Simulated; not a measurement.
**Ionisation energy and size from La to Gd**

How do ionisation energy and radius run along this set of elements? Each needs two runs, the species and its ion; the difference of their energies is the Δ-SCF value.

The numbers are computed with a radial shooting solver on a logarithmic mesh, Libxc functionals (scalar-relativistic Kohn-Sham, LDA (Slater exchange, Perdew-Wang correlation), spin-unpolarised, spherical densities, point nucleus), except any that are marked as measured or tabulated.

**Measured values to compare with.**

From NIST Atomic Spectra Database: ionisation energy of La 5.5769 ± 0.0006 eV; ionisation energy of Ce 5.5386 eV; ionisation energy of Nd 5.525 ± 0.0006 eV; ionisation energy of Pm 5.58187 eV; ionisation energy of Sm 5.64372 eV; ionisation energy of Eu 5.67038 eV; ionisation energy of Gd 6.1498 eV.

The results are compared with them further down.

### Step 1. What is computed

| Item | Value |
| --- | --- |
| species | La, Ce, Pr, Nd, Pm, Sm, Eu, Gd |
| runs | 16, each species and its next ion |

In the logs a row gives level, spin channel, occupation and eigenvalue; Etot, Ekin, Encl (electron-nucleus), Eh (Hartree) and Exc are energies, all in hartree; err is the last residual, it the number of iterations.

### Step 2. La, [Xe] 5d1 6s2

The run's settings:

```text
Z 57
configuration [Xe] 5d1 6s2
relativity scalar-relativistic
functional lda,pw
spin unpolarised
nucleus point
c 137.035999084
```

Standard output:

```text
1s      1   2.0000       -1422.64647262
2s      1   2.0000        -226.51121251
2p      1   6.0000        -203.11544766
3s      1   2.0000         -48.43135292
3p      1   6.0000         -40.95983072
3d      1  10.0000         -30.19632036
4s      1   2.0000          -9.76725867
4p      1   6.0000          -7.33535282
4d      1  10.0000          -3.81567825
5s      1   2.0000          -1.43585266
5p      1   6.0000          -0.82606748
5d      1   1.0000          -0.11774911
6s      1   2.0000          -0.14012890
Etot -8486.87247713767
Ekin 8975.28705484535
Encl -20545.091892664663
Eh 3279.572955810423
Exc -196.64059512878006
err 1.0333388110959776e-08
it 13
```

5d is the highest filled level (-3.204 eV).

Sizes of the orbitals, from the radial functions (bohr):

| level | occupation | energy (eV) | <r> | outermost maximum (interpolated) | 90 % within | nodes |
| --- | --- | --- | --- | --- | --- | --- |
| 3d | 10 | -821.68 | 0.2601 | 0.210 | 0.407 | 0 |
| 4s | 2 | -265.78 | 0.6546 | 0.608 | 0.941 | 3 |
| 4p | 6 | -199.61 | 0.6936 | 0.635 | 1.01 | 2 |
| 4d | 10 | -103.83 | 0.7681 | 0.672 | 1.16 | 1 |
| 5s | 2 | -39.072 | 1.554 | 1.40 | 2.23 | 4 |
| 5p | 6 | -22.478 | 1.804 | 1.58 | 2.64 | 3 |
| 6s | 2 | -3.813 | 4.375 | 3.76 | 6.41 | 5 |
| 5d | 1 | -3.204 | 2.997 | 2.24 | 4.77 | 2 |

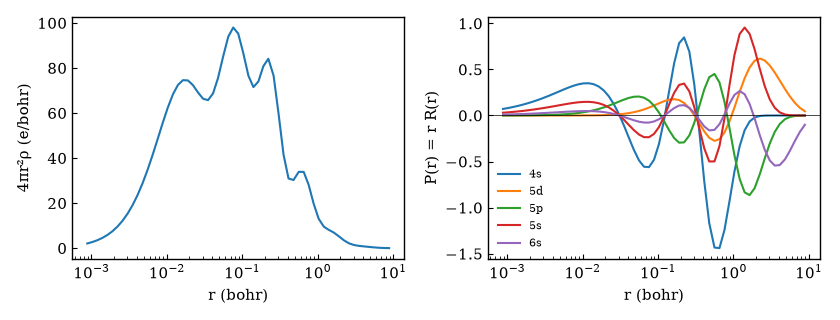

Radial density (left) and radial functions of outer levels (right).

### Step 3. La⁺, [Xe] 5d2

The run's settings:

```text
Z 57
configuration [Xe] 5d2
relativity scalar-relativistic
functional lda,pw
spin unpolarised
nucleus point
c 137.035999084
```

Standard output:

```text
1s      1   2.0000       -1422.79040600
2s      1   2.0000        -226.65074991
2p      1   6.0000        -203.25523706
3s      1   2.0000         -48.57184043
3p      1   6.0000         -41.10031802
3d      1  10.0000         -30.33643542
4s      1   2.0000          -9.90837253
4p      1   6.0000          -7.47645189
4d      1  10.0000          -3.95659767
5s      1   2.0000          -1.57961828
5p      1   6.0000          -0.97366824
5d      1   2.0000          -0.27058148
Etot -8486.640798811994
Ekin 8975.01423376744
Encl -20536.60371771852
Eh 3271.543615153115
Exc -196.59493001402808
err 6.484300389108038e-10
it 15
```

E(La⁺) − E(La) = 6.304 eV.

### Step 4. Ce, [Xe] 4f1 5d1 6s2

The run's settings:

```text
Z 58
configuration [Xe] 4f1 5d1 6s2
relativity scalar-relativistic
functional lda,pw
spin unpolarised
nucleus point
c 137.035999084
```

Standard output:

```text
1s      1   2.0000       -1478.42096876
2s      1   2.0000        -236.75652252
2p      1   6.0000        -212.14435616
3s      1   2.0000         -50.96436868
3p      1   6.0000         -43.13620681
3d      1  10.0000         -31.98703322
4s      1   2.0000         -10.29797165
4p      1   6.0000          -7.74039209
4d      1  10.0000          -4.05852272
4f      1   1.0000          -0.20629465
5s      1   2.0000          -1.49677103
5p      1   6.0000          -0.85635995
5d      1   1.0000          -0.11686076
6s      1   2.0000          -0.14262585
Etot -8853.886801233719
Ekin 9382.394801349197
Encl -21453.55080717464
Eh 3419.862695115772
Exc -202.5934905240461
err 1.6636199865450697e-09
it 14
```

5d is the highest filled level (-3.180 eV).

### Step 5. Ce⁺, [Xe] 4f1 5d2

The run's settings:

```text
Z 58
configuration [Xe] 4f1 5d2
relativity scalar-relativistic
functional lda,pw
spin unpolarised
nucleus point
c 137.035999084
```

Standard output:

```text
1s      1   2.0000       -1478.56832458
2s      1   2.0000        -236.89958743
2p      1   6.0000        -212.28764745
3s      1   2.0000         -51.10859854
3p      1   6.0000         -43.28043094
3d      1  10.0000         -32.13086146
4s      1   2.0000         -10.44254871
4p      1   6.0000          -7.88489642
4d      1  10.0000          -4.20274412
4f      1   1.0000          -0.35177702
5s      1   2.0000          -1.64295619
5p      1   6.0000          -1.00635408
5d      1   2.0000          -0.27226436
Etot -8853.647771143591
Ekin 9382.112049412855
Encl -21444.712996453578
Eh 3411.4991917607003
Exc -202.5460158635683
err 5.475202636757303e-10
it 14
```

Ionisation energy of Ce: 6.504 eV.

### Step 6. Pr, [Xe] 4f3 6s2

The run's settings:

```text
Z 59
configuration [Xe] 4f3 6s2
relativity scalar-relativistic
functional lda,pw
spin unpolarised
nucleus point
c 137.035999084
```

Standard output:

```text
1s      1   2.0000       -1535.21024676
2s      1   2.0000        -247.01537669
2p      1   6.0000        -221.12811283
3s      1   2.0000         -53.27195412
3p      1   6.0000         -45.07235748
3d      1  10.0000         -33.53223770
4s      1   2.0000         -10.57244604
4p      1   6.0000          -7.89153833
4d      1  10.0000          -4.05716343
4f      1   3.0000          -0.05269891
5s      1   2.0000          -1.43823618
5p      1   6.0000          -0.79156208
6s      1   2.0000          -0.13196590
Etot -9230.604935125039
Ekin 9801.716284741222
Encl -22401.571000591637
Eh 3578.248719901616
Exc -208.99893917623987
err 4.0704477248052166e-09
it 14
```

Highest occupied level: 4f at -1.434 eV.

### Step 7. Pr⁺, [Xe] 4f3 6s1

The run's settings:

```text
Z 59
configuration [Xe] 4f3 6s1
relativity scalar-relativistic
functional lda,pw
spin unpolarised
nucleus point
c 137.035999084
```

Standard output:

```text
1s      1   2.0000       -1535.42712487
2s      1   2.0000        -247.23106139
2p      1   6.0000        -221.34394249
3s      1   2.0000         -53.48614254
3p      1   6.0000         -45.28657744
3d      1  10.0000         -33.74659868
4s      1   2.0000         -10.78717123
4p      1   6.0000          -8.10647153
4d      1  10.0000          -4.27246527
4f      1   3.0000          -0.26807947
5s      1   2.0000          -1.65643808
5p      1   6.0000          -1.00901694
6s      1   1.0000          -0.30609235
Etot -9230.387755690817
Ekin 9801.498224164217
Encl -22388.696395860432
Eh 3565.6713850066267
Exc -208.8609690012296
err 5.6743791462096336e-09
it 15
```

Ionisation energy of Pr: 5.910 eV.

### Step 8. Nd, [Xe] 4f4 6s2

The run's settings:

```text
Z 60
configuration [Xe] 4f4 6s2
relativity scalar-relativistic
functional lda,pw
spin unpolarised
nucleus point
c 137.035999084
```

Standard output:

```text
1s      1   2.0000       -1593.46651543
2s      1   2.0000        -257.77121732
2p      1   6.0000        -230.53998771
3s      1   2.0000         -55.90480874
3p      1   6.0000         -47.31650510
3d      1  10.0000         -35.37280049
4s      1   2.0000         -11.10031873
4p      1   6.0000          -8.28539425
4d      1  10.0000          -4.28362947
4f      1   4.0000          -0.07131764
5s      1   2.0000          -1.49121236
5p      1   6.0000          -0.81454227
6s      1   2.0000          -0.13358129
Etot -9617.097830990942
Ekin 10233.682799378523
Encl -23364.65990567463
Eh 3729.0923369944035
Exc -215.2130616892381
err 5.101725106627373e-09
it 14
```

Highest occupied level: 4f at -1.941 eV.

### Step 9. Nd⁺, [Xe] 4f4 6s1

The run's settings:

```text
Z 60
configuration [Xe] 4f4 6s1
relativity scalar-relativistic
functional lda,pw
spin unpolarised
nucleus point
c 137.035999084
```

Standard output:

```text
1s      1   2.0000       -1593.68746470
2s      1   2.0000        -257.99099540
2p      1   6.0000        -230.75990561
3s      1   2.0000         -56.12314199
3p      1   6.0000         -47.53486865
3d      1  10.0000         -35.59129966
4s      1   2.0000         -11.31919657
4p      1   6.0000          -8.50447379
4d      1  10.0000          -4.50305459
4f      1   4.0000          -0.29093393
5s      1   2.0000          -1.71341514
5p      1   6.0000          -1.03594621
6s      1   1.0000          -0.31052339
Etot -9616.87766020014
Ekin 10233.461167222722
Encl -23351.32256226708
Eh 3716.0561678919717
Exc -215.07243304775292
err 1.0982864118833133e-09
it 16
```

E(Nd⁺) − E(Nd) = 5.991 eV.

### Step 10. Pm, [Xe] 4f5 6s2

The run's settings:

```text
Z 61
configuration [Xe] 4f5 6s2
relativity scalar-relativistic
functional lda,pw
spin unpolarised
nucleus point
c 137.035999084
```

Standard output:

```text
1s      1   2.0000       -1652.99120662
2s      1   2.0000        -268.79426980
2p      1   6.0000        -240.15030228
3s      1   2.0000         -58.59528925
3p      1   6.0000         -49.60097164
3d      1  10.0000         -37.24412568
4s      1   2.0000         -11.63255482
4p      1   6.0000          -8.67898319
4d      1  10.0000          -4.50694605
4f      1   5.0000          -0.08622767
5s      1   2.0000          -1.54316904
5p      1   6.0000          -0.83627203
6s      1   2.0000          -0.13518010
Etot -10013.516406347628
Ekin 10678.485418616274
Encl -24355.441872819494
Eh 3884.9911295645734
Exc -221.55108170897896
err 6.284052790748822e-09
it 14
```

4f is the highest filled level (-2.346 eV).

### Step 11. Pm⁺, [Xe] 4f5 6s1

The run's settings:

```text
Z 61
configuration [Xe] 4f5 6s1
relativity scalar-relativistic
functional lda,pw
spin unpolarised
nucleus point
c 137.035999084
```

Standard output:

```text
1s      1   2.0000       -1653.21584003
2s      1   2.0000        -269.01774382
2p      1   6.0000        -240.37391252
3s      1   2.0000         -58.81735274
3p      1   6.0000         -49.82306448
3d      1  10.0000         -37.46635041
4s      1   2.0000         -11.85516938
4p      1   6.0000          -8.90179585
4d      1  10.0000          -4.73008800
4f      1   5.0000          -0.30962794
5s      1   2.0000          -1.76902903
5p      1   6.0000          -1.06129934
6s      1   1.0000          -0.31475499
Etot -10013.293358750503
Ekin 10678.260214122263
Encl -24341.65708010699
Eh 3871.511730284653
Exc -221.40822305042852
err 5.5961836619739364e-09
it 16
```

E(Pm⁺) − E(Pm) = 6.069 eV.

### Step 12. Sm, [Xe] 4f6 6s2

The run's settings:

```text
Z 62
configuration [Xe] 4f6 6s2
relativity scalar-relativistic
functional lda,pw
spin unpolarised
nucleus point
c 137.035999084
```

Standard output:

```text
1s      1   2.0000       -1713.80167239
2s      1   2.0000        -280.09096932
2p      1   6.0000        -249.96195481
3s      1   2.0000         -61.34695442
3p      1   6.0000         -51.92841259
3d      1  10.0000         -39.14845121
4s      1   2.0000         -12.17140815
4p      1   6.0000          -9.07422389
4d      1  10.0000          -4.72871429
4f      1   6.0000          -0.09806369
5s      1   2.0000          -1.59470362
5p      1   6.0000          -0.85715048
6s      1   2.0000          -0.13677126
Etot -10419.997955727018
Ekin 11136.416150256106
Encl -25374.345514474655
Eh 4045.943357837188
Exc -228.01194934565711
err 6.6582929195273915e-09
it 14
```

Highest occupied level: 4f at -2.668 eV.

### Step 13. Sm⁺, [Xe] 4f6 6s1

The run's settings:

```text
Z 62
configuration [Xe] 4f6 6s1
relativity scalar-relativistic
functional lda,pw
spin unpolarised
nucleus point
c 137.035999084
```

Standard output:

```text
1s      1   2.0000       -1714.02973497
2s      1   2.0000        -280.31787670
2p      1   6.0000        -250.18899591
3s      1   2.0000         -61.57247317
3p      1   6.0000         -52.15395993
3d      1  10.0000         -39.37412792
4s      1   2.0000         -12.39748390
4p      1   6.0000          -9.30049625
4d      1  10.0000          -4.95530449
4f      1   6.0000          -0.32495962
5s      1   2.0000          -1.82399834
5p      1   6.0000          -1.08559161
6s      1   1.0000          -0.31886990
Etot -10419.772095450191
Ekin 11136.187337416044
Encl -25360.12155473063
Eh 4032.029259316371
Exc -227.8671374519747
err 1.2180883366257663e-08
it 16
```

E(Sm⁺) − E(Sm) = 6.146 eV.

### Step 14. Eu, [Xe] 4f7 6s2

The run's settings:

```text
Z 63
configuration [Xe] 4f7 6s2
relativity scalar-relativistic
functional lda,pw
spin unpolarised
nucleus point
c 137.035999084
```

Standard output:

```text
1s      1   2.0000       -1775.91535541
2s      1   2.0000        -291.66736962
2p      1   6.0000        -259.97731272
3s      1   2.0000         -64.16272158
3p      1   6.0000         -54.30080366
3d      1  10.0000         -41.08734122
4s      1   2.0000         -12.71853009
4p      1   6.0000          -9.47244936
4d      1  10.0000          -4.95001211
4f      1   7.0000          -0.10727391
5s      1   2.0000          -1.64621794
5p      1   6.0000          -0.87743669
6s      1   2.0000          -0.13836214
Etot -10836.681190802728
Ekin 11607.775936141372
Encl -26421.836532826263
Eh 4211.974753752251
Exc -234.59534787008863
err 3.6256564812331577e-09
it 14
```

Highest occupied level: 4f at -2.919 eV.

### Step 15. Eu⁺, [Xe] 4f7 6s1

The run's settings:

```text
Z 63
configuration [Xe] 4f7 6s1
relativity scalar-relativistic
functional lda,pw
spin unpolarised
nucleus point
c 137.035999084
```

Standard output:

```text
1s      1   2.0000       -1776.14666595
2s      1   2.0000        -291.89752322
2p      1   6.0000        -260.20759835
3s      1   2.0000         -64.39149891
3p      1   6.0000         -54.52960898
3d      1  10.0000         -41.31627431
4s      1   2.0000         -12.94787005
4p      1   6.0000          -9.70198608
4d      1  10.0000          -5.17985888
4f      1   7.0000          -0.33746469
5s      1   2.0000          -1.87879171
5p      1   6.0000          -1.10914608
6s      1   1.0000          -0.32291563
Etot -10836.452553160461
Ekin 11607.54345704034
Encl -26407.177820707235
Eh 4197.6305879160445
Exc -234.44877740961084
err 4.955262357248165e-09
it 17
```

Ionisation energy of Eu: 6.222 eV.

### Step 16. Gd, [Xe] 4f7 5d1 6s2

The run's settings:

```text
Z 64
configuration [Xe] 4f7 5d1 6s2
relativity scalar-relativistic
functional lda,pw
spin unpolarised
nucleus point
c 137.035999084
```

Standard output:

```text
1s      1   2.0000       -1839.58257522
2s      1   2.0000        -303.78077144
2p      1   6.0000        -270.44687619
3s      1   2.0000         -67.32651755
3p      1   6.0000         -57.00042480
3d      1  10.0000         -43.33965195
4s      1   2.0000         -13.54158162
4p      1   6.0000         -10.13558333
4d      1  10.0000          -5.42331954
4f      1   7.0000          -0.32718743
5s      1   2.0000          -1.83279045
5p      1   6.0000          -1.00566911
5d      1   1.0000          -0.09886345
6s      1   2.0000          -0.15689344
Etot -11263.566159856835
Ekin 12092.871817986235
Encl -27483.839243797695
Eh 4368.343936307513
Exc -240.94267035289036
err 3.890958536592581e-09
it 14
```

The top filled level is 5d, -2.690 eV.

### Step 17. Gd⁺, [Xe] 4f7 5d1 6s1

The run's settings:

```text
Z 64
configuration [Xe] 4f7 5d1 6s1
relativity scalar-relativistic
functional lda,pw
spin unpolarised
nucleus point
c 137.035999084
```

Standard output:

```text
1s      1   2.0000       -1839.82015101
2s      1   2.0000        -304.01721892
2p      1   6.0000        -270.68339703
3s      1   2.0000         -67.56258842
3p      1   6.0000         -57.23650392
3d      1  10.0000         -43.57572350
4s      1   2.0000         -13.77776859
4p      1   6.0000         -10.37180180
4d      1  10.0000          -5.65954855
4f      1   7.0000          -0.56322905
5s      1   2.0000          -2.06898956
5p      1   6.0000          -1.24118817
5d      1   1.0000          -0.31765594
6s      1   1.0000          -0.35074743
Etot -11263.314434579213
Ekin 12092.612550747956
Encl -27468.524907754123
Eh 4353.3828048957785
Exc -240.784882468825
err 9.134959808752154e-09
it 14
```

Ionisation energy of Gd: 6.850 eV.

### Step 18. What came out

| species | configuration | Δ-SCF (eV) | NIST (eV) | −ε(HOMO) (eV) | its level | widest level | its <r> (bohr) |
| --- | --- | --- | --- | --- | --- | --- | --- |
| La | [Xe] 5d1 6s2 | 6.304 | 5.577 (exp.) | 3.204 | 5d | 6s | 4.37 |
| Ce | [Xe] 4f1 5d1 6s2 | 6.504 | 5.539 (exp.) | 3.180 | 5d | 6s | 4.30 |
| Pr | [Xe] 4f3 6s2 | 5.910 | 5.470 (semi-emp.) | 1.434 | 4f | 6s | 4.44 |
| Nd | [Xe] 4f4 6s2 | 5.991 | 5.525 (exp.) | 1.941 | 4f | 6s | 4.38 |
| Pm | [Xe] 4f5 6s2 | 6.069 | 5.582 (exp.) | 2.346 | 4f | 6s | 4.32 |
| Sm | [Xe] 4f6 6s2 | 6.146 | 5.644 (exp.) | 2.668 | 4f | 6s | 4.26 |
| Eu | [Xe] 4f7 6s2 | 6.222 | 5.670 (exp.) | 2.919 | 4f | 6s | 4.21 |
| Gd | [Xe] 4f7 5d1 6s2 | 6.850 | 6.150 (exp.) | 2.690 | 5d | 6s | 3.95 |

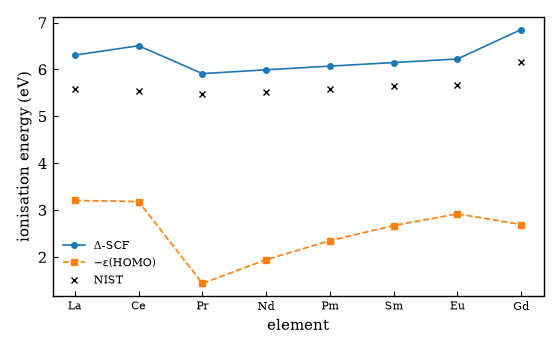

Computed and tabulated ionisation energies along the set.

What this shows: Reference values: NIST Atomic Spectra Database (exp. measured, semi-emp. semi-empirical, theory a theoretical value adopted there). By these runs, which need not match the measured order, Gd holds its electron most tightly (6.850 eV) and Pr least (5.910 eV); the widest outer orbital is the 6s of Pr. Against the measured or semi-empirical entries the Δ-SCF values err by +10.7 % on average (signed), at worst +17.4 % (Ce). For La, Ce, Pr, Nd, Pm, Sm, Eu, Gd the highest level isn't the widest one, so −ε(HOMO) and <r> belong to different orbitals, and Δ-SCF follows the ion's typed configuration. Spin polarisation and multiplet splitting are left out, so open shells lie too high by an amount that depends on their filling. Spin-orbit splitting is averaged out at the scalar-relativistic level.

Time and hardware: 16 timed runs behind this needed 0.12 to 0.16 s of wall time each (median 0.14 s), on one thread (processor not recorded).
